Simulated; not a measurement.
# How InP expands on heating

InP in the cubic space group F4̄3m, with a = 5.894 Å. Computed with PBE+D3(BJ) phonons from the program in the quasi-harmonic approximation.

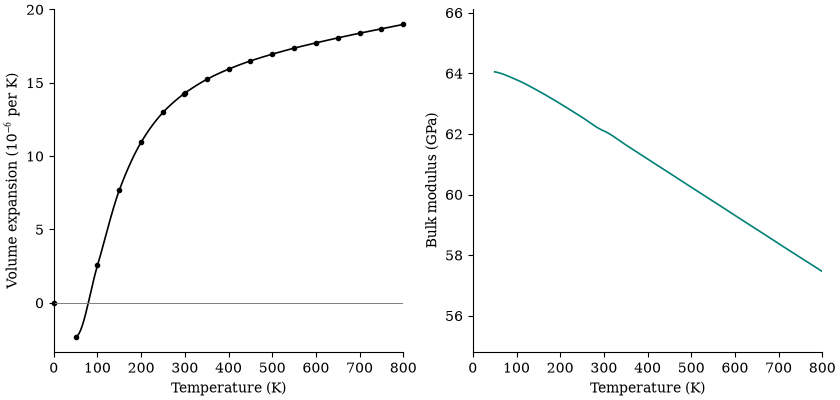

At 300 K the volume grows by 14.3 × 10⁻⁶ per kelvin, which is 4.8 × 10⁻⁶ for a length. Below about 80 K the coefficient is negative: there the crystal contracts as it warms. The bulk modulus falls from 64 GPa near 0 K to 57 GPa at 800 K. The quasi-harmonic approximation behind this lets the phonons depend on the volume and on nothing else, which fails near melting.

The run (DFPT phonons and thermal expansion, PBE+D3(BJ), InP, 2 atoms, k-mesh 12×12×12, cutoff 487.2 eV, q-mesh 4×4×4) took 36 min on 4 threads of Intel Xeon at 2.70GHz, shared host.
